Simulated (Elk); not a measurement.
**Run report: AlIr, single-point calculation**

- system: AlIr (Pm-3m, 2 atoms in the cell)
- method: DFT, PBEsol, all-electron APW+lo, Dirac cores, scalar-relativistic bands; ground state, no spin polarisation (Elk 11.2.3 (patched build))

The structure derives from a Materials Project entry.

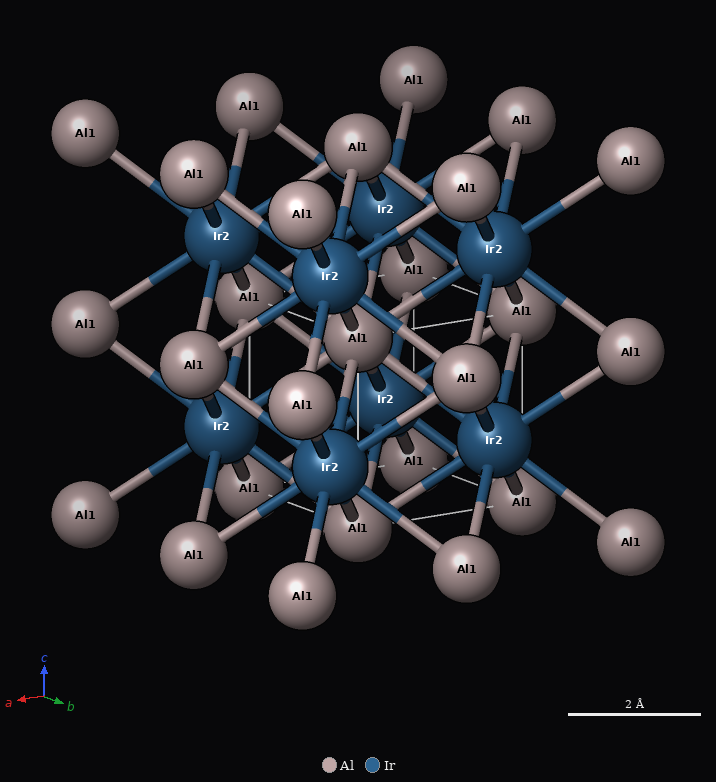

Figure 1. The structure as given in the input (ball-and-stick view of the cell of the calculation, repeated 2 × 2 × 2, seen at an oblique angle; atoms are numbered from 1 in the order of the input).

Input (elk.in)
```
tasks
  0

xctype
  22

rgkmax
  7.5

gmaxvr
  14.0

lmaxapw
  9

lmaxo
  7

lmaxi
  2

nrmtscf
  1.5

lradstp
  4

nempty
  5

epspot
  1e-06

epsengy
  0.0001

maxscl
  150

swidth
  0.002

sppath
  './'

avec
  5.65888853167 0.00000000000 0.00000000000
  0.00000000000 5.65888853167 0.00000000000
  0.00000000000 0.00000000000 5.65888853167

atoms
  2
  'Al.in'
  1
  0.000000000000 0.000000000000 0.000000000000   0.000 0.000 0.000
  'Ir.in'
  1
  0.500000000000 0.500000000000 0.500000000000   0.000 0.000 0.000

ngridk
  10 10 10
```

Hardware: 1 thread of Intel Xeon (Granite Rapids), 64 GiB of memory available, shared host.

Run as:
```bash
OMP_NUM_THREADS=1 elk
```

Standard output
```
┌─────────────────────────────────┐
│ Elk code version 11.2.3 started │
└─────────────────────────────────┘

Info(readinput): the functional depends on the density's gradient
 twice the muffin-tin radial points are taken where nrmtscf is not given

┌──────────────────┐
│ Current task : 0 │
└──────────────────┘

Warning(gndstate): core states of species 1 leak from the muffin-tin :   0.1536365887E-02

Warning(gndstate): core states of species 2 leak from the muffin-tin :   0.1045800118E-02

┌──────────────────┐
│ Elk code stopped │
└──────────────────┘
```

INFO.OUT (set-up, first and last loops)
```
┌─────────────────────────┐
│ Elk code version 11.2.3 │
└─────────────────────────┘

All units are atomic (Hartree, Bohr, etc.)

┌─────────────────────────────────────────────────┐
│ Ground-state run starting from atomic densities │
└─────────────────────────────────────────────────┘

Lattice vectors :
   5.658888532       0.000000000       0.000000000
   0.000000000       5.658888532       0.000000000
   0.000000000       0.000000000       5.658888532

Reciprocal lattice vectors :
   1.110321448       0.000000000       0.000000000
   0.000000000       1.110321448       0.000000000
   0.000000000       0.000000000       1.110321448

Unit cell volume      :    181.2146973
Brillouin zone volume :    1.368819511

Muffin-tin inner radius fraction :   0.1000000000E-01

Nuclei treated as point charges

Species : 1 (Al)
 parameters loaded from : Al.in
 name : aluminium
 nuclear charge    :   -13.00000000
 electronic charge :    13.00000000
 atomic mass :    49184.33496
 muffin-tin radius :    1.980000000
 number of radial points in muffin-tin :    597
 inner part over the whole radius :   0.9286301937E-02
 number on inner part of muffin-tin    :    417
 approximate nuclear radius :   0.5839653600E-04
 number of mesh points to nuclear radius :    196
 atomic positions (lattice), magnetic fields (Cartesian) :
  1 :   0.00000000  0.00000000  0.00000000    0.00000000  0.00000000  0.00000000

Species : 2 (Ir)
 parameters loaded from : Ir.in
 name : iridium
 nuclear charge    :   -77.00000000
 electronic charge :    77.00000000
 atomic mass :    350390.1562
 muffin-tin radius :    2.520000000
 number of radial points in muffin-tin :   1049
 inner part over the whole radius :   0.9736483236E-02
 number on inner part of muffin-tin    :    757
 approximate nuclear radius :   0.1024342351E-03
 number of mesh points to nuclear radius :    412
 atomic positions (lattice), magnetic fields (Cartesian) :
  1 :   0.50000000  0.50000000  0.50000000    0.00000000  0.00000000  0.00000000

Total number of atoms per unit cell :    2
Total muffin-tin volume :    99.54827473
 ratio of muffin-tin to unit cell volume :   0.5493388572

Spin treatment :
 spin-unpolarised

Number of Bravais lattice symmetries :   48
Number of crystal symmetries         :   48
Crystal has inversion symmetry
Real symmetric eigensolver will be used

k-point grid :     10    10    10
k-point offset :    0.000000000       0.000000000       0.000000000
k-point set is reduced with full crystal symmetry group
Total number of k-points :       56

Muffin-tin radius times maximum |G+k| :    7.500000000
 using average radius
Maximum |G+k| for APW functions       :    3.333333333
Maximum (1/2)|G+k|²                   :    5.555555556
Maximum |G| for potential and density :    14.00000000
Constant for pseudocharge density :    9
 order of it for each species :   16  16
 order of it for pair densities of each species (exact exchange by exxq0 0: 17) :    8  14
Radial integration step length :    4

G-vector grid sizes :     27    27    27
Number of G-vectors :     8385

Maximum angular momentum used for
 APW functions            :    9
 outer part of muffin-tin :    7
 inner part of muffin-tin :    2

Total nuclear charge    :   -90.00000000
Total core charge       :    52.00000000
Total valence charge    :    38.00000000
Total excess charge     :    0.000000000
Total electronic charge :    90.00000000

Effective Wigner radius, rₛ :   0.7833468470

Number of empty states         :     10
Total number of valence states :     30
Total number of core states    :     52

Third-order local-orbitals added for an l without core states : T
Total number of local-orbitals :     58

Exchange-correlation functional :     22     0     0
 PBEsol, Phys. Rev. Lett. 100, 136406 (2008)
 gradient requirement :    1
 generalised gradient approximation (GGA)

Smearing type :    3
 Fermi-Dirac
Smearing width :   0.2000000000E-02
Effective electronic temperature (K) :    631.5500496

Mixing type :    3
 Broyden mixing, J. Phys. A: Math. Gen. 17, L317 (1984)

Kohn-Sham potential initialised from atomic data

┌──────────────────────────────┐
│ Self-consistent loop started │
└──────────────────────────────┘

┌─────────────────┐
│ Loop number : 1 │
└─────────────────┘

Energies :
 Fermi                       :     0.32557276779604
 sum of occupied eigenvalues :     -11089.288889748
 electron kinetic            :      20584.162882033
 core electron kinetic       :      19759.469850626
 Coulomb                     :     -38318.062680819
 Coulomb potential           :     -31195.454374747
 nuclear-nuclear             :     -1670.5856399700
 electron-nuclear            :     -42134.361268236
 Hartree                     :      5486.8842273864
 Madelung                    :     -22720.335493446
 xc potential                :     -477.99739703404
 exchange                    :     -356.26016150002
 correlation                 :     -5.8923002835568
 electron entropic           :    -0.24834342692215E-03
 total energy                :     -18096.052508914

Charges :
 core                        :    52.00000000
 valence                     :    38.00000000
 interstitial                :    3.420965375
 muffin-tins (core leakage)
  species : 1 (Al)
   atom 1                    :    10.92188247     (  0.1628904249E-02)
  species : 2 (Ir)
   atom 1                    :    75.65715216     (  0.1112790869E-02)
 total in muffin-tins        :    86.57903462
 total calculated charge     :    89.99633835
 total charge                :    90.00000000
 error                       :   0.3661652209E-02

[... loops left out ...]

┌──────────────────┐
│ Loop number : 15 │
└──────────────────┘

Energies :
 Fermi                       :     0.46881342077392
 sum of occupied eigenvalues :     -11079.865669232
 electron kinetic            :      20589.449876611
 core electron kinetic       :      19760.522640911
 Coulomb                     :     -38322.591161281
 Coulomb potential           :     -31192.226451273
 nuclear-nuclear             :     -1670.5856399700
 electron-nuclear            :     -42146.769410615
 Hartree                     :      5494.7638893049
 Madelung                    :     -22726.477935644
 xc potential                :     -477.08909456929
 exchange                    :     -356.47755797663
 correlation                 :     -5.8941511881787
 electron entropic           :    -0.20803669140525E-03
 total energy                :     -18095.513201871

Charges :
 core                        :    52.00000000
 valence                     :    38.00000000
 interstitial                :    3.344999825
 muffin-tins (core leakage)
  species : 1 (Al)
   atom 1                    :    10.92972052     (  0.1536365887E-02)
  species : 2 (Ir)
   atom 1                    :    75.72527966     (  0.1045800118E-02)
 total in muffin-tins        :    86.65500017
 total calculated charge     :    89.99654680
 total charge                :    90.00000000
 error                       :   0.3453199819E-02

┌──────────────────────────────┐
│ Self-consistent loop stopped │
└──────────────────────────────┘

Warning : core states of species 1 leak from the muffin-tin :   0.1536365887E-02

Warning : core states of species 2 leak from the muffin-tin :   0.1045800118E-02

Wrote STATE.OUT
```

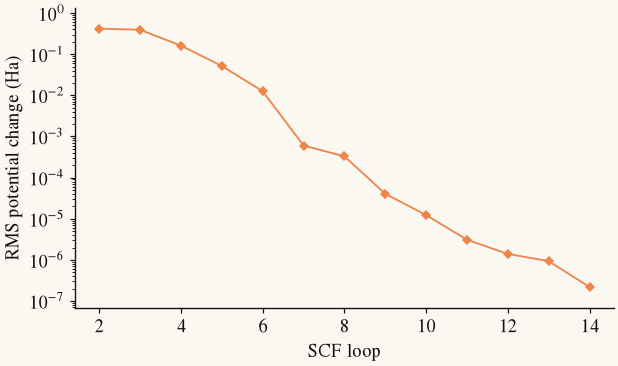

Figure 2. Convergence of the self-consistent field: RMS potential change against the SCF loop. The residual falls at every step.

Results in brief

```csv
quantity,value
outcome,converged
space group (tolerance 0.01 Å),Pm-3m (221)
total energy,−18095.513202 hartree
Fermi energy,0.468813 hartree
wall time,11 s
peak memory,0.07 GiB
```

The program warns: core states of species 1 leak from the muffin-tin; core states of species 2 leak from the muffin-tin. Spin–orbit coupling is left out, which matters for Ir.
